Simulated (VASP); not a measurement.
# Co3O4: structure and properties in VASP, part 4 of 7

What structure and properties does r2SCAN give Co3O4, and how near are they to the measured ones? Left out of this account: 1 further run (core levels: core levels are not valid at this level). The start is a cell from a database of measured crystal structures.

VASP 6.6.1; r2SCAN, spin-polarised from a ferromagnetic start; plane waves and PAW (Co, O).

Still holding for the runs below: The magnetic state follows from one typed start and may not be the lowest. Experiment finds antiferromagnetic order in this phase (below 30 K, arxiv:0811.1386), so this ferromagnetic run describes another state.

So far, gap on the k-mesh (eV): step 2 (relaxing cell and atoms (r2SCAN)) 1.13; step 3 (second relaxation) 1.13. The relaxed cell has a = 8.049 Å (conventional setting).

## 4. Single point with fields (r2SCAN)

The relaxed cell gets a fresh self-consistent run, on a basis set for its own volume, to fix the density and to check the remaining stress.

Input file INCAR:

```
SYSTEM = Co3O4
PREC = Accurate
ENCUT = 520
EDIFF = 1E-06
NELM = 100
ISMEAR = 0
SIGMA = 0.05
LREAL = .FALSE.
ALGO = Normal
METAGGA = R2SCAN
LASPH = .TRUE.
NBANDS = 79
ISPIN = 2
MAGMOM = 2 2 2 2 2 2 0 0 0 0 0 0 0 0
LMAXMIX = 4
LORBIT = 11
LWAVE = .FALSE.
LCHARG = .TRUE.
ISIF = 2
LELF = .TRUE.
LVHAR = .TRUE.
```

Input file POSCAR:

```
Co3O4
1.0
    0.0000000000      4.0242592906      4.0242592906
    4.0242592906      0.0000000000      4.0242592906
    4.0242592906      4.0242592906      0.0000000000
Co O
6 8
Direct
    0.7500000000      0.7500000000      0.7500000000
    0.5000000000      0.5000000000      0.5000000000
    0.1250000000      0.1250000000      0.1250000000
    0.6250000000      0.1250000000      0.1250000000
    0.1250000000      0.1250000000      0.6250000000
    0.1250000000      0.6250000000      0.1250000000
    0.8880465386      0.8880465386      0.8880465386
    0.9141396159      0.3619534614      0.3619534614
    0.8880465386      0.8880465386      0.3358603841
    0.3619534614      0.9141396159      0.3619534614
    0.3358603841      0.8880465386      0.8880465386
    0.3619534614      0.3619534614      0.3619534614
    0.8880465386      0.3358603841      0.8880465386
    0.3619534614      0.3619534614      0.9141396159
```

Input file KPOINTS:

```
Automatic mesh
0
Gamma
4 4 4
0 0 0
```

The projector-augmented-wave data sets are Co and O (PBE family, release 64).

Command:

```sh
$ mpirun -np 8 vasp_std
```

Output:

```text
[banner, memory and clock lines left out]
running    8 mpi-ranks, on    1 nodes
 distrk:  each k-point on    8 cores,    1 groups
 distr:  one band on    1 cores,    8 groups

 POSCAR found type information on POSCAR CoO
 POSCAR found :  2 types and      14 ions
 [... a notice as in an earlier step ...]

 [... a notice as in an earlier step ...]

 LDA part: xc-table for (None), standard interpolation
|                                                                             |
|           W    W    AA    RRRRR   N    N  II  N    N   GGGG   !!!           |
|           W    W   A  A   R    R  NN   N  II  NN   N  G    G  !!!           |
|           W    W  A    A  R    R  N N  N  II  N N  N  G       !!!           |
|           W WW W  AAAAAA  RRRRR   N  N N  II  N  N N  G  GGG   !            |
|           WW  WW  A    A  R   R   N   NN  II  N   NN  G    G                |
|           W    W  A    A  R    R  N    N  II  N    N   GGGG   !!!           |
|                                                                             |
|     The number of bands has been changed from the values supplied in        |
|     The orbitals not found in the WAVECAR file will be initialized with     |
|     random numbers, which is usually adequate. For correlated               |
|     calculations, however, you should redo the groundstate calculation.     |
|     I found NBANDS = 79. Now, NBANDS = 80.                                  |
|                                                                             |

 POSCAR, INCAR and KPOINTS ok, starting setup
 FFT: planning ... GRIDC
 FFT: planning ... GRID_SOFT
 FFT: planning ... GRID
 WAVECAR not read
 entering main loop
       N       E                     dE             d eps       ncg     rms          rms(c)
DAV:   1     0.116417703278E+04    0.11642E+04   -0.45184E+04  2560   0.164E+03
DAV:   2     0.229521504349E+02   -0.11412E+04   -0.10137E+04  2584   0.435E+02
DAV:   3    -0.180710816386E+03   -0.20366E+03   -0.18655E+03  2720   0.195E+02
DAV:   4    -0.192503602356E+03   -0.11793E+02   -0.11512E+02  2992   0.499E+01
DAV:   5    -0.192732249055E+03   -0.22865E+00   -0.22823E+00  2928   0.692E+00    0.642E+01
DAV:   6    -0.165356643890E+03    0.27376E+02   -0.17207E+02  3632   0.144E+02    0.917E+01
DAV:   7    -0.156937888086E+03    0.84188E+01   -0.87980E+01  3264   0.138E+02    0.689E+01
DAV:   8    -0.142834614784E+03    0.14103E+02   -0.17886E+01  3440   0.810E+01    0.357E+01
DAV:   9    -0.142263030564E+03    0.57158E+00   -0.24027E+01  3656   0.536E+01    0.314E+01
DAV:  10    -0.141967623513E+03    0.29541E+00   -0.52348E+00  3320   0.280E+01    0.151E+01
DAV:  11    -0.143939170603E+03   -0.19715E+01   -0.12037E+00  3360   0.941E+00    0.132E+01
DAV:  12    -0.145738962767E+03   -0.17998E+01   -0.59332E-01  3624   0.998E+00    0.787E+00
DAV:  13    -0.146267563763E+03   -0.52860E+00   -0.26733E-01  3952   0.523E+00    0.518E+00
DAV:  14    -0.146379249442E+03   -0.11169E+00   -0.16111E-01  3528   0.525E+00    0.296E+00
DAV:  15    -0.146318983306E+03    0.60266E-01   -0.60068E-02  3608   0.304E+00    0.155E+00
DAV:  16    -0.146321688238E+03   -0.27049E-02   -0.24646E-02  3856   0.119E+00    0.112E+00
DAV:  17    -0.146319121848E+03    0.25664E-02   -0.39037E-03  4088   0.114E+00    0.956E-01
DAV:  18    -0.146314829583E+03    0.42923E-02   -0.37711E-03  3848   0.132E+00    0.449E-01
DAV:  19    -0.146313826602E+03    0.10030E-02   -0.35934E-03  3824   0.495E-01    0.221E-01
DAV:  20    -0.146313702477E+03    0.12413E-03   -0.86081E-04  3672   0.244E-01    0.113E-01
DAV:  21    -0.146313764360E+03   -0.61884E-04   -0.21747E-04  3024   0.105E-01    0.598E-02
DAV:  22    -0.146313746594E+03    0.17766E-04   -0.22521E-05  3824   0.624E-02    0.343E-02
DAV:  23    -0.146313742280E+03    0.43146E-05   -0.15439E-05  3560   0.463E-02    0.183E-02
DAV:  24    -0.146313742513E+03   -0.23375E-06   -0.10618E-05  3024   0.308E-02    0.628E-03
DAV:  25    -0.146313741793E+03    0.72031E-06   -0.24320E-06  1952   0.124E-02
   1 F= -.14631374E+03 E0= -.14631374E+03  d E =-.275087E-18  mag=     6.0001
```

Elapsed: 1.7 min, on 8 MPI ranks of Intel Xeon 6975P-C (Granite Rapids), shared host; peak memory 1.3 GiB.

Parts of OUTCAR (step 4):

```text
 Found      8 irreducible k-points:

   k-points           NKPTS =      8   k-points in BZ     NKDIM =      8   number of bands    NBANDS=     80

   NELECT =     102.0000    total number of electrons

 E-fermi :   6.8595

 spin component 1
 k-point     1 :       0.0000    0.0000    0.0000
  band No.  band energies     occupation
    ...
     50       5.7193      1.00000
     51       5.7193      1.00000
     52       5.8540      1.00000
     53       5.8540      1.00000
     54       5.8540      1.00000
     55       8.8794      0.00000
     56       8.8795      0.00000
     57       8.8795      0.00000
     58       9.0166      0.00000
     59       9.0166      0.00000
    ...

 k-point     2 :       0.2500    0.0000    0.0000
  band No.  band energies     occupation
    ...
     50       5.7650      1.00000
     51       5.8579      1.00000
     52       5.9891      1.00000
     53       5.9891      1.00000
     54       6.1239      1.00000
     55       8.6709      0.00000
     56       8.7648      0.00000
     57       8.7648      0.00000
     58       8.8364      0.00000
     59       8.8364      0.00000
    ...

 k-point     3 :       0.5000    0.0000    0.0000
  band No.  band energies     occupation
    ...
     50       5.9420      1.00000
     51       5.9446      1.00000
     52       6.0442      1.00000
     53       6.0442      1.00000
     54       6.1998      1.00000
     55       8.4629      0.00000
     56       8.6294      0.00000
     57       8.6294      0.00000
     58       8.6381      0.00000
     59       8.6381      0.00000
    ...

 k-point     4 :       0.2500    0.2500    0.0000
  band No.  band energies     occupation
    ...
     50       5.7996      1.00000
     51       5.8243      1.00000
     52       5.9626      1.00000
     53       6.2131      1.00000
     54       6.2131      1.00000
     55       8.3555      0.00000
     56       8.6821      0.00000
     57       8.6821      0.00000
     58       8.7283      0.00000
     59       8.8859      0.00000
    ...

  Total        0.0293033      0.0293033      0.0293033      0.0000000      0.0000000      0.0000000
  in kB        0.3601962      0.3601962      0.3601962      0.0000000      0.0000000      0.0000000
  external PRESSURE =       0.3601962 kB  Pullay stress =       0.0000000 kB

 POSITION                                       TOTAL-FORCE (eV/Angst)
 -----------------------------------------------------------------------------------
      6.03639      6.03639      6.03639        -0.000000     -0.000000     -0.000000
      4.02426      4.02426      4.02426        -0.000000     -0.000000     -0.000000
      1.00606      1.00606      1.00606        -0.000000     -0.000000     -0.000000
      1.00606      3.01819      3.01819        -0.000000     -0.000000     -0.000000
      3.01819      3.01819      1.00606        -0.000000     -0.000000     -0.000000
      3.01819      1.00606      3.01819        -0.000000     -0.000000     -0.000000
      7.14746      7.14746      7.14746         0.001887      0.001887      0.001887
      2.91319      5.13533      5.13533        -0.001887      0.001887      0.001887
      4.92532      4.92532      7.14746        -0.001887     -0.001887      0.001887
      5.13533      2.91319      5.13533         0.001887     -0.001887      0.001887
      7.14746      4.92532      4.92532         0.001887     -0.001887     -0.001887
      2.91319      2.91319      2.91319        -0.001887     -0.001887     -0.001887
      4.92532      7.14746      4.92532        -0.001887      0.001887     -0.001887
      5.13533      5.13533      2.91319         0.001887      0.001887     -0.001887
 -----------------------------------------------------------------------------------
    total drift:                                0.000000      0.000000      0.000000

  FREE ENERGIE OF THE ION-ELECTRON SYSTEM (eV)
  ---------------------------------------------------
  free  energy   TOTEN  =      -146.3137417929 eV

  energy  without entropy=     -146.3137417929  energy(sigma->0) =     -146.31374179

 total charge
# of ion       s       p       d       tot
------------------------------------------
    1        0.372   0.482   7.129   7.983
    2        0.372   0.482   7.129   7.983
    3        0.431   0.666   7.274   8.371
    4        0.431   0.666   7.274   8.371
    5        0.431   0.666   7.274   8.371
    6        0.431   0.666   7.274   8.371
    7        1.562   3.498   0.000   5.060
    8        1.562   3.498   0.000   5.060
    9        1.562   3.498   0.000   5.060
   10        1.562   3.498   0.000   5.060
   11        1.562   3.498   0.000   5.060
   12        1.562   3.498   0.000   5.060
   13        1.562   3.498   0.000   5.060
   14        1.562   3.498   0.000   5.060
--------------------------------------------------
tot         14.966  31.610  43.352  89.928

[... 9 parts as in an earlier step ...]

[... 9 further parts left out ...]
```

With spin, VASP writes an ELF for each channel.

Numbers from this step:

- SCF cycles: 25
- bands: 80
- Fermi energy: 6.859 eV
- pressure: 0.03602 GPa

Valence electrons inside each PAW sphere by angular momentum. Sphere charges, by row:

| atom | s (e) | p (e) | d (e) | tot (e) |
| --- | --- | --- | --- | --- |
| Co1 | 0.372 | 0.482 | 7.129 | 7.983 |
| Co2 | 0.372 | 0.482 | 7.129 | 7.983 |
| Co3 | 0.431 | 0.666 | 7.274 | 8.371 |
| Co4 | 0.431 | 0.666 | 7.274 | 8.371 |
| Co5 | 0.431 | 0.666 | 7.274 | 8.371 |
| Co6 | 0.431 | 0.666 | 7.274 | 8.371 |
| O7 | 1.562 | 3.498 | 0 | 5.06 |
| O8 | 1.562 | 3.498 | 0 | 5.06 |
| O9 | 1.562 | 3.498 | 0 | 5.06 |
| O10 | 1.562 | 3.498 | 0 | 5.06 |
| O11 | 1.562 | 3.498 | 0 | 5.06 |
| O12 | 1.562 | 3.498 | 0 | 5.06 |
| O13 | 1.562 | 3.498 | 0 | 5.06 |
| O14 | 1.562 | 3.498 | 0 | 5.06 |

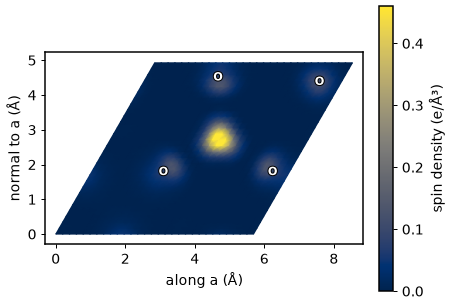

Spin density in the ac plane at fractional y = 0.336, with atoms of O within 0.2 Å of it.

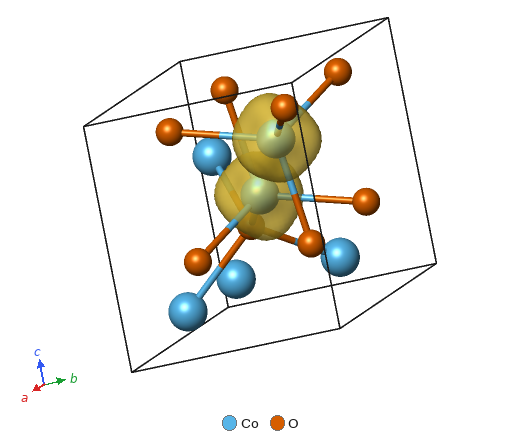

Surface of spin density = 0.43 e/Å³, which holds about 70 % of the integral of its size. Bonds to atoms that aren't drawn are left out.

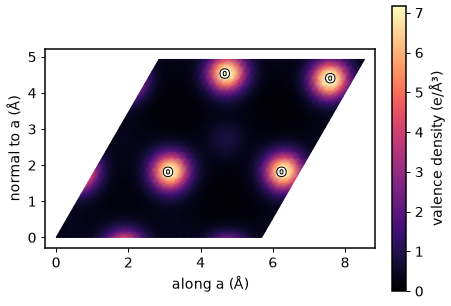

Valence density in the ac plane at fractional y = 0.336, with atoms of O within 0.2 Å of it. It is the smooth field of the valence electrons, not physical close to the nuclei.

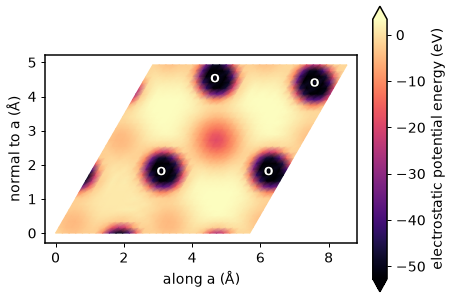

Electrostatic potential energy in the ac plane at fractional y = 0.336, with atoms of O within 0.2 Å of it. With pseudopotentials it is smooth inside the atoms' cores, unlike the true potential.

In this run the pressure is 0.04 GPa, small enough to go on.

(Continued in part 5 of 7.)

[Lines on the potential files, build, host, timing and source positions are cut from VASP's logs without a mark.]

[Logs are printed without paths, hosts, clocks, repeated set-up lines and the standing remarks that a program may print on its own settings, such as how far it seeks lower states.]

[Hosts, paths, dates, database ids (printed as entryN), source tags and the programs' standing remarks are cut or masked in the printed files.]

[A measured line is paired with the nearest computed mode of its activity, which favours agreement.]

[In band tables of VASP the shares of atoms and orbitals are scaled to a sum of 1 inside the atoms' spheres.]
